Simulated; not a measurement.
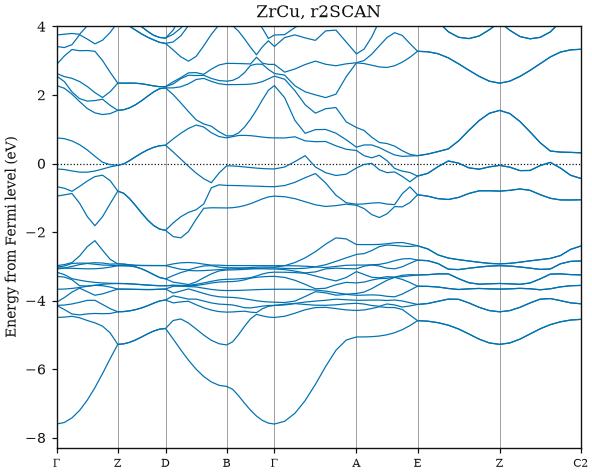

Band structure. Energies are counted from the Fermi level. The path runs straight from each named point to the next.

Input of the run:

```
crystal:
  lattice:
    - [3.242189, 0.0, 0.0]
    - [0.0, 4.138216, 0.0]
    - [-1.510362, 0.0, 5.298499]
  atoms:
    - { symbol: Zr, position: [0.352598, 0.75, 0.193675] }
    - { symbol: Zr, position: [0.647402, 0.25, 0.806325] }
    - { symbol: Cu, position: [0.059217, 0.75, 0.637697] }
    - { symbol: Cu, position: [0.940783, 0.25, 0.362303] }
kpoints:
  mp_grid: { grid: [13, 10, 8] }
  band_path:
    path:
      - [0.0, 0.0, 0.0]
      - [0.0, 0.5, 0.0]
      - [0.0, 0.5, 0.5]
      - [0.0, 0.0, 0.5]
      - [0.0, 0.0, 0.0]
      - [-0.5, 0.0, 0.5]
      - [-0.5, 0.5, 0.5]
      - [0.0, 0.5, 0.0]
      - [-0.5, 0.5, 0.0]
    npoints: 8
scf:
  occupations: { method: fermi_dirac, width: 0.03 }
hamiltonian:
  xc: r2scan
  pseudopotentials: { kind: all_electron, datasets: crystal }
output:
  forces: true
  stress: true
  eigenvalues: true
  efg: { contact_densities: true }
```

Launched with:
```bash
dft run input.yaml --threads 1 --pin off --max-ram 4096MiB --backend cpu --events-out ev --progress --plain --runs-dir out
```

Does this material conduct, going by its bands?

Answer. A metal: 2 bands cross the Fermi level along this path.

Which levels at Γ lie nearest to the Fermi level?

Answer. At Γ the nearest levels lie 0.16 eV below and 0.75 eV above the Fermi level.

Cost: the run behind this (4 atoms in its input) took 7 min (wall time) on one thread (processor not recorded). The program was a development build.
